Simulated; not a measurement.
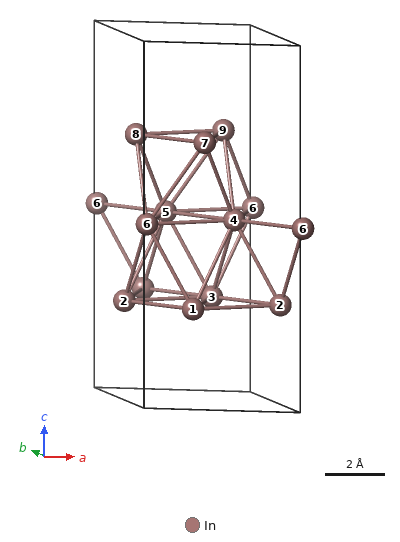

**Figure 1.** The structure as given in the input (ball-and-stick view of the cell of the calculation, with the vacuum cut short, seen slightly off an axis; atoms are numbered from 1 in the order of the input). Near neighbours in the crystal (not all of them lie inside the picture): In has 9 In at 3.15 to 3.56 Å; In has 12 In at 3.15 to 3.56 Å.

Single-point calculation of In

The run: single-point calculation of In (slab, 9 atoms in the cell). Method and program: DFT PBE+D3(BJ), scalar-relativistic, plane waves, PAW, no spin polarisation.

The structure derives from an entry of the Crystallography Open Database. It belongs to a series of runs on one base structure; here: the film alone at its places in the stack. Figures and captions count atoms from 1; the log counts them from 0 in places.

## The input
```yaml
crystal:
  lattice:
    - [5.4610674349, 0.0, 0.0]
    - [-2.7305337175, 4.7294231304, 0.0]
    - [0.0, 0.0, 31.900932179]
  atoms:
    - { symbol: In, position: [0.3049552071, 0.9716218738, 0.6028140439] }
    - { symbol: In, position: [0.9716218738, 0.3049552071, 0.6028140439] }
    - { symbol: In, position: [0.6382885404, 0.6382885404, 0.6028140439] }
    - { symbol: In, position: [0.6943589475, 0.3610256142, 0.6923979758] }
    - { symbol: In, position: [0.3610256142, 0.6943589475, 0.6923979758] }
    - { symbol: In, position: [0.0276922809, 0.0276922809, 0.6923979758] }
    - { symbol: In, position: [0.4156735593, 0.082340226, 0.7812933722] }
    - { symbol: In, position: [0.082340226, 0.4156735593, 0.7812933722] }
    - { symbol: In, position: [0.7490068927, 0.7490068927, 0.7812933722] }
basis:
  ecutwfc: 420
kpoints:
  mp_grid: { grid: [9, 9, 1] }
hamiltonian:
  xc: pbe
  dispersion: d3bj
scf:
  occupations: { method: gaussian, width: 0.1 }
output:
  forces: true
  stress: true
  eigenvalues: true
  write_density: true
  write_potential: true
  elf: true
  volumetric_format: npy
efield:
  axis: 3
  dipole_correction: true
  ramp_width: 0.04
```

Run as:
```bash
dft run input.yaml --threads 8 --pin off --max-ram 20480MiB --backend cpu --events-out ev --progress --plain --runs-dir out
```

## Log
```
Engine: dft, x86_64-unknown-linux-gnu
Pseudopotentials: kind: paw
Pseudopotential: In, paw, valence charge 13, recommended cutoff 420 eV (normal), In.paw
Functional definition: PBE
  parameter kappa = 0.804
  parameter beta = 0.06672455060314922
  exchange = pbe_x(kappa = kappa, mu = beta*pi^2/3)
  correlation = pbe_c(beta = beta)
Crystal: 9 atoms, lattice volume = 823.928 Å³
Basis set: ecut = 420 eV, 16001 PW (Γ), exchange–correlation on 80×80×432 points (8 copies of the dense FFT grid, shifted against one another)
Bands: 71, of which v1, the nominal top of the filled ones, is band 59 counted from 1 (58 counted from 0)
Symmetry: 6 space group operations
Space group: Cm (ITA 8), of the structure as read, at distance tolerance 9.4e-5 Å
k-points: 25 of 81 (time reversal used)
Non-local potential: In, projectors of the file, l = 0: 2, l = 1: 2, l = 2: 2, l = 3: 2
PAW form: soft (Blöchl's): semilocal exchange-correlation on the pseudo side does not see the compensation charge
PAW one-centre angular grid: In, 590 points (default); XC on 64 Gauss nodes
Initial density: superposition of atomic densities (neutral atoms: chi_scale 0, normalization atom), corrected by the library's trained network
Initial wavefunctions: pseudopotential atomic-orbital guess
Functional: x = pbe(κ = 0.804, μ = 0.2195149727645171), c = pbe(β = 0.06672455060314922)
SCF iter   1: F=—  HF=-50381.532034 eV  |F-HF|=—  |Δ(HF+E_count)|=         —  Δρ=1.18e-3  dr2=6.46e-2  ethr=1.77e-3  p=-0.003 e·Å  D=-6.69e-4 V/Å  ΔV_dip=0.02 eV  dr2_dipole=7.51e-4  V_vac-E_F(+/−)=3.88/3.86 eV  ⟨swp⟩=9.6  Hψ=7821  notcnv=0
efield: sawtooth ramp at fractional position 0.1721 (placed from the atoms, in the widest stretch of the axis that holds none; the zero of the levels goes with the place), width 0.0400; the density the first Hamiltonian is built on has a dipole p = -0.003 e·Å; the dipole correction subtracts the counter field D = -6.69e-4 V/Å, which shifts the + side's vacuum level by +0.02 eV against the − side's; the planar-averaged density in the ramp window peaks in size at 2.4e-7 e/Å³
preconditioner: auto → LDOS  [metal: Δε(μ)=0.029 eV  Ē_g=14.583 eV  σ=0.100 eV  W_gap=0.16  n_scr=110 (ndim 8)  ℏωp=14.0 eV  f_vac=0.684  D(μ)=5.44/eV (n_scr^D=10)  β→1.0]
SCF iter   2: F=—  HF=-50381.513198 eV  |F-HF|=—  |Δ(HF+E_count)|=   1.88e-2  Δρ=4.26e-4  dr2=1.75e-3  ethr=5.52e-5  p=-0.002 e·Å  D=-4.33e-4 V/Å  ΔV_dip=0.01 eV  dr2_dipole=2.99e-5  V_vac-E_F(+/−)=3.68/3.67 eV  ⟨swp⟩=2.2  Hψ=2745  notcnv=0  defer=67
SCF iter   3: F=—  HF=-50381.513560 eV  |F-HF|=—  |Δ(HF+E_count)|=   3.62e-4  Δρ=3.03e-4  dr2=1.04e-3  ethr=1.49e-6  p=-0.002 e·Å  D=-3.59e-4 V/Å  ΔV_dip=0.01 eV  dr2_dipole=2.41e-6  V_vac-E_F(+/−)=3.65/3.64 eV  ⟨swp⟩=2.1  Hψ=3126  notcnv=0  defer=67
SCF iter   4: F=—  HF=-50381.513260 eV  |F-HF|=—  |Δ(HF+E_count)|=   2.99e-4  Δρ=6.71e-5  dr2=6.04e-5  ethr=8.88e-7  p=-0.002 e·Å  D=-3.52e-4 V/Å  ΔV_dip=0.01 eV  dr2_dipole=6.07e-7  V_vac-E_F(+/−)=3.64/3.63 eV  ⟨swp⟩=2.0  Hψ=3090  notcnv=0  defer=67
SCF iter   5: F=—  HF=-50381.513447 eV  |F-HF|=—  |Δ(HF+E_count)|=   1.86e-4  Δρ=2.04e-5  dr2=9.74e-6  ethr=5.16e-8  p=-0.002 e·Å  D=-3.33e-4 V/Å  ΔV_dip=0.01 eV  dr2_dipole=3.14e-11  V_vac-E_F(+/−)=3.63/3.62 eV  ⟨swp⟩=2.4  Hψ=3111  notcnv=0  defer=67
SCF iter   6: F=—  HF=-50381.513447 eV  |F-HF|=—  |Δ(HF+E_count)|=   2.11e-7  Δρ=6.68e-6  dr2=9.41e-7  ethr=8.32e-9  p=-0.002 e·Å  D=-3.30e-4 V/Å  ΔV_dip=0.01 eV  dr2_dipole=1.15e-9  V_vac-E_F(+/−)=3.63/3.62 eV  ⟨swp⟩=2.0  Hψ=3056  notcnv=0  defer=67
SCF iter   7: F=-50381.513447 eV  HF=-50381.513447 eV  |F-HF|=4.31e-8  |Δ(HF+E_count)|=   3.52e-8  Δρ=1.37e-6  dr2=4.42e-8  ethr=8.55e-11  p=-0.001 e·Å  D=-3.29e-4 V/Å  ΔV_dip=0.01 eV  dr2_dipole=3.96e-10  V_vac-E_F(+/−)=3.63/3.62 eV  ⟨swp⟩=19.6  Hψ=16403  notcnv=0
SCF 1 converged in 7 iterations: F = -50381.513447 eV  dr2 = 4.42e-8
  greatest PAW one-centre occupation: 0.981 electrons in one spin orbital (limit 2), on the In atom at site 8 (counted from 0), in its partial waves of l = 2
```

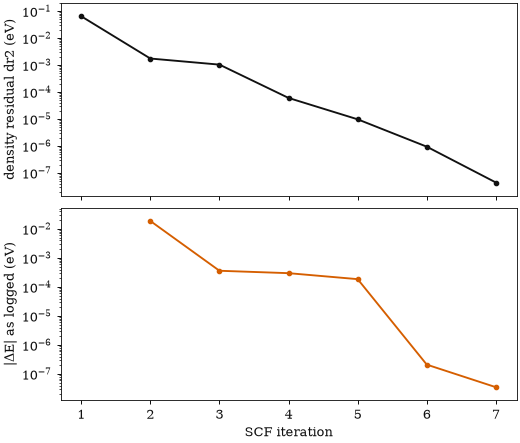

**Figure 2.** Convergence of the self-consistent field: density residual dr2 and size of the energy change against the SCF iteration. The residual falls at every step.

```
WARN: The input density's exchange-correlation potential varies sharply where the density is thin. Do not read a vacuum level from v_tot or v_xc, or from such a field of the output density. On a cell that repeats whose density bears no net charge and no dipole along the vacuum's axis use v_es (v_loc + v_h of the components); under efield.dipole_correction with no amplitude use v_es + v_field, which holds any external_charges[].barrier, or the levels of the report's work_function block, which leave it out; under a non-zero efield.amplitude the vacuum is tilted and has no level; on a cell that repeats and bears such a dipole with no correction it is tilted too, and efield.dipole_correction with no amplitude gives each side of its ramp a level where efield: is served; in a cell that repeats whose density bears a net charge (total_charge, or a fill off its count) it is curved and has none; of a slab under crystal.periodic whose density bears no net charge use v_es, which has a level on each side, short of where the two are joined; of another it falls or rises all the way out and has none; of a slab beside external_charges read slab_vacuum_level instead, which it has where they leave it neutral. The grid or the basis barely resolves most such structure, and the values can differ between equally converged runs; as a rule a tighter scf.convergence.dr2_threshold does not remove it. Where the density itself ripples (under the LDA too) a higher basis.ecutwfc lessens it. The files hold the spikes' plane waves up to the density's cutoff. Files: v_tot and the like, and their columns of v_z.tsv (output.write_potential); v_xc and the like, and their columns of v_comp_z.tsv (output.write_potential_components); where files of the output density stand in their place, no point of their own thin density is over the threshold below, and this is of outcome.potential() and, of a run that writes arrays (npy), the arrays of these names. Measured: with its Gaussian average of σ = 0.25 Å subtracted twice, the exchange-correlation potential is over 0.1 eV at 37 of the grid points where the equally averaged density (valence and model cores) is under 1e-3 e/Å³, and 0.155 eV at the most among them, at an averaged density of 6.5e-7 e/Å³. See output.write_potential in the manual, Limitations
SCF converged after 7 iterations
Free energy (F): -50381.513447 eV
Harris-Foulkes:  -50381.513447 eV  (|F-HF|=4.31e-8)
Internal energy: -50381.485574 eV  (E = F + TS)
E sigma→0 (E₀):  -50381.499510 eV
Entropy (-TS):   -0.027872 eV (-3.097 meV/atom)
Fermi energy:    0.393663 eV
Dipole field:    D = -0.000342 V/Å  (p = -0.001557 e·Å, saw-weighted, corrected)
Work function:   Φ+ = 3.6280 eV   Φ− = 3.6171 eV
Levels:          The Fermi level and band energies are counted from a zero that moves with the ramp; work functions are not
--- Per-component energies (eV) ---
  E_band       = -1384.418276
  E_kinetic    = 2176.147413
  E_local      = -150360.552358  (includes V_loc(G=0)·N_el)
  E_nonlocal   = 3294.404905
  E_hartree    = 73548.774711
  E_xc         = -1944.858827
  E_vxc        = -900.941003  (∫ρ·V_xc dr)
  E_paw        = -37369.404471  (= ΣΔE_a)
  E_vpaw       = -2690.965716  (= ΣTr[D̂ρ^β])
  E_aug_tail   = 0.000232  (compensation charges beyond the density's cutoff)
  E_efield     = 0.000000  (sawtooth field / dipole correction)
  E_vefield    = 0.000147  (∫n·V_field dr)
  E_ewald      = 60276.312872
  E_disp       = -2.310052  (pairwise vdW)
  E_smearing   = -0.027872  (= −TS)
  E_closure    = 0.000000  (closes the sum)
  Σ components = -50381.513447   (vs F -50381.513447, Δ=0.00e0)
--- Forces (eV/Å), atoms counted from 1 ---
  atom   1  In    -0.00119521    -0.00207016     0.04013496
  atom   2  In    -0.00119521    -0.00207016     0.04013496
  atom   3  In    -0.00119521    -0.00207016     0.04013496
  atom   4  In     0.00365209     0.00632561    -0.04336978
  atom   5  In     0.00365209     0.00632561    -0.04336978
  atom   6  In     0.00365209     0.00632561    -0.04336978
  atom   7  In    -0.00245656    -0.00425488     0.00323789
  atom   8  In    -0.00245656    -0.00425488     0.00323789
  atom   9  In    -0.00245656    -0.00425488     0.00323789
  max |Σ_I F_I| component: 9.23e-6 eV/Å
--- Stress (GPa, compression-positive) ---
        0.981262       0.020409      -0.002065
        0.020409       1.004828      -0.003577
       -0.002065      -0.003577      -0.062556
  P = ⅓ Tr σ = 0.6412 GPa (6.412 kbar)
--- Band table (eV; the first three rows and the last of 25) ---
  k-point 0: bands = ["-14.5609", "-14.5499", "-14.5470", "-14.4865", "-14.4865", "-14.4666", "-14.4589", "-14.4402", "-14.4402", "-14.4325", "-14.4325", "-14.4165", "-14.4098", "-14.4087", "-14.4074", "-14.3595", "-14.3595", "-14.3529", "-14.3529", "-14.3397", "-14.3397", "-14.2919", "-14.2919", "-14.2688", "-14.2688", "-14.2547", "-14.2547", "-14.2524", "-14.2524", "-14.2412", "-14.2412", "-14.2245", "-14.2245", "-14.2143", "-14.2112", "-14.1559", "-14.1559", "-14.1495", "-14.1486", "-14.1380", "-14.1380", "-14.1024", "-14.1013", "-14.0955", "-14.0955", "-9.3365", "-8.1052", "-6.2791", "-2.5390", "-2.2776", "-2.2776", "-2.1512", "-2.1512", "-1.4091", "-1.4091", "-0.9293", "-0.9293", "-0.4565", "-0.4565", "0.0253", "0.0253", "0.2978", "0.7210", "0.7210", "1.1735", "1.1735", "1.3967", "1.3967", "2.9381", "3.7720", "3.8999"]
  k-point 1: bands = ["-14.5528", "-14.5382", "-14.5352", "-14.4967", "-14.4920", "-14.4657", "-14.4643", "-14.4512", "-14.4472", "-14.4366", "-14.4298", "-14.4207", "-14.4165", "-14.4123", "-14.4099", "-14.3966", "-14.3908", "-14.3608", "-14.3561", "-14.3487", "-14.3460", "-14.3305", "-14.3274", "-14.3199", "-14.3164", "-14.2601", "-14.2470", "-14.2292", "-14.2214", "-14.2180", "-14.2159", "-14.2159", "-14.1994", "-14.1848", "-14.1615", "-14.1580", "-14.1538", "-14.1483", "-14.1406", "-14.1234", "-14.1136", "-14.1032", "-14.1007", "-14.0787", "-14.0695", "-9.2468", "-8.0167", "-6.1974", "-3.4378", "-2.8709", "-2.4385", "-2.3494", "-2.3314", "-1.7697", "-1.3964", "-1.0247", "-0.4462", "-0.3892", "-0.2500", "0.0147", "0.3285", "0.3861", "0.6576", "0.8123", "1.2920", "1.7392", "2.2610", "2.7747", "3.0195", "3.2016", "3.4798"]
  k-point 2: bands = ["-14.5664", "-14.5347", "-14.5186", "-14.5183", "-14.5061", "-14.4951", "-14.4927", "-14.4762", "-14.4728", "-14.4653", "-14.4596", "-14.4535", "-14.4319", "-14.4260", "-14.4220", "-14.3930", "-14.3907", "-14.3877", "-14.3821", "-14.3468", "-14.3390", "-14.3349", "-14.3314", "-14.3049", "-14.2818", "-14.2718", "-14.2440", "-14.2359", "-14.2352", "-14.2302", "-14.2093", "-14.1876", "-14.1851", "-14.1815", "-14.1671", "-14.1382", "-14.1301", "-14.1116", "-14.1079", "-14.1053", "-14.0866", "-14.0752", "-14.0514", "-14.0483", "-14.0287", "-8.9758", "-7.7496", "-5.9500", "-4.7867", "-3.6247", "-3.3648", "-2.8565", "-2.2128", "-2.1401", "-2.0185", "-1.6274", "-0.5035", "-0.1258", "-0.0873", "0.6055", "0.6491", "0.9534", "1.6589", "2.0146", "2.2450", "2.7318", "2.8512", "3.1978", "3.2628", "3.3799", "4.1054"]
  k-point 24: bands = ["-14.7135", "-14.6350", "-14.6069", "-14.5432", "-14.5263", "-14.5255", "-14.4955", "-14.4914", "-14.4842", "-14.4794", "-14.4739", "-14.4425", "-14.4377", "-14.4327", "-14.4241", "-14.4147", "-14.3882", "-14.3797", "-14.3594", "-14.3206", "-14.3175", "-14.3093", "-14.3060", "-14.2861", "-14.2790", "-14.2478", "-14.2411", "-14.2231", "-14.2191", "-14.2118", "-14.1877", "-14.1757", "-14.1633", "-14.1573", "-14.1504", "-14.1300", "-14.1273", "-14.1107", "-14.1049", "-14.0834", "-14.0603", "-14.0599", "-14.0175", "-13.9687", "-13.9673", "-7.8701", "-7.0278", "-6.6618", "-5.8329", "-4.9289", "-4.1384", "-3.8432", "-3.4698", "-2.6415", "-2.2615", "-0.9880", "-0.9709", "-0.7422", "-0.1685", "1.6661", "2.3027", "2.3713", "2.6684", "3.2196", "3.5339", "3.8174", "4.1851", "4.2374", "4.5044", "4.7833", "5.0440"]
```

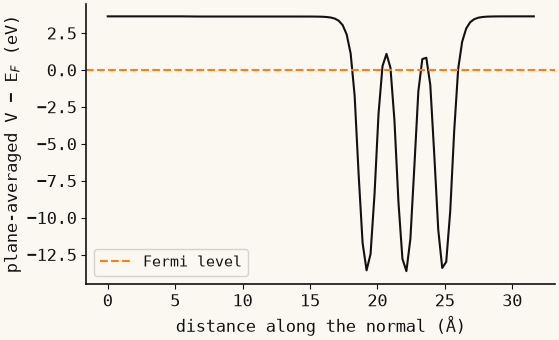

**Figure 3.** Plane average of the electrostatic potential energy of an electron across the cell, from the Fermi level. The vacuum level lies 3.63 eV above the Fermi level.

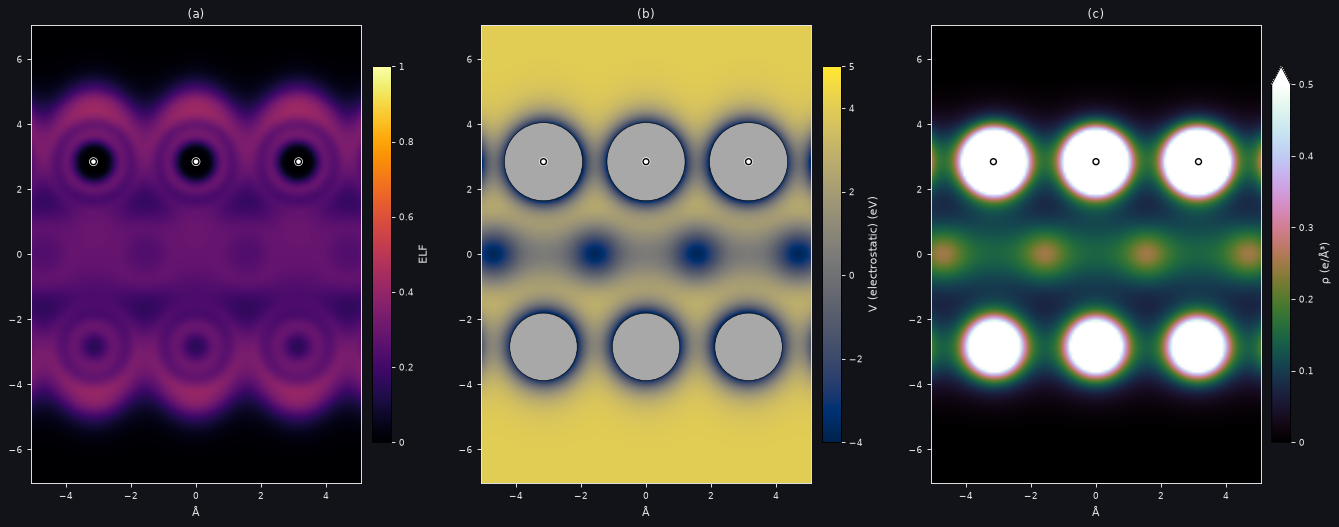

**Figure 4.** (a) electron localisation function; (b) electrostatic potential energy of an electron; (c) valence pseudo-density on the (110) plane of the calculation cell, a cut from vacuum to vacuum. Circles mark the nuclei in the plane (In). Grey discs, where drawn, cover atomic cores. In–In (3.15 Å): ρ is about 0.17 e/Å³ halfway; the ELF is about 0.30 at the midpoint (no localised pair between them). The density dies away to nearly zero in the vacuum. The fields are those of the smooth PAW valence density.

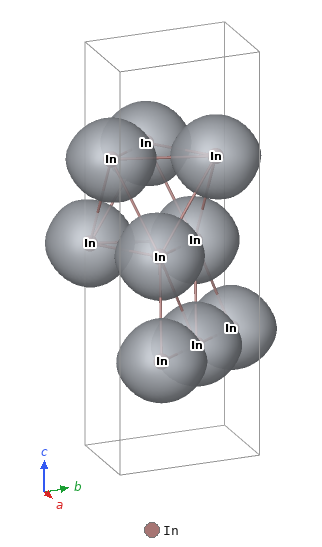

**Figure 5.** Isosurface of the valence pseudo-density at 0.2 e/Å³ (grey), seen slightly off an axis. Sticks mark near contacts. At this value the density breaks into separate islands; it holds about 85 % of the electrons treated as valence (semicore included). It is pinched off along the In–In (3.15 Å), In–In (3.22 Å), In–In (3.32 Å) and In–In (3.46 Å) contacts. On the grid the lowest density along these lines, outside the cores, is 0.17 e/Å³ (In–In, 3.15 Å), 0.16 e/Å³ (In–In, 3.22 Å), 0.14 e/Å³ (In–In, 3.32 Å) and 0.11 e/Å³ (In–In, 3.46 Å).

## Key numbers

```json
{"quantity": "outcome", "value": "converged"}
{"quantity": "electrons treated", "value": "117"}
{"quantity": "free energy", "value": "−50381.5134 eV"}
{"quantity": "work function, top face", "value": "3.63 eV"}
{"quantity": "work function, bottom face", "value": "3.62 eV"}
{"quantity": "Fermi energy", "value": "0.394 eV"}
{"quantity": "gap on the k-point mesh", "value": "none (metallic)"}
{"quantity": "work function (upper face)", "value": "3.63 eV"}
{"quantity": "largest force (length of the vector)", "value": "0.044 eV/Å"}
{"quantity": "hardware", "value": "8 threads of Intel Xeon (Sapphire Rapids), 32 GiB of memory available, shared host"}
{"quantity": "wall time", "value": "16 s (CPU time 2 min)"}
{"quantity": "peak memory", "value": "2.9 GiB"}
```

## Notes

The program warns: the exchange-correlation potential is rough where the density is thin.
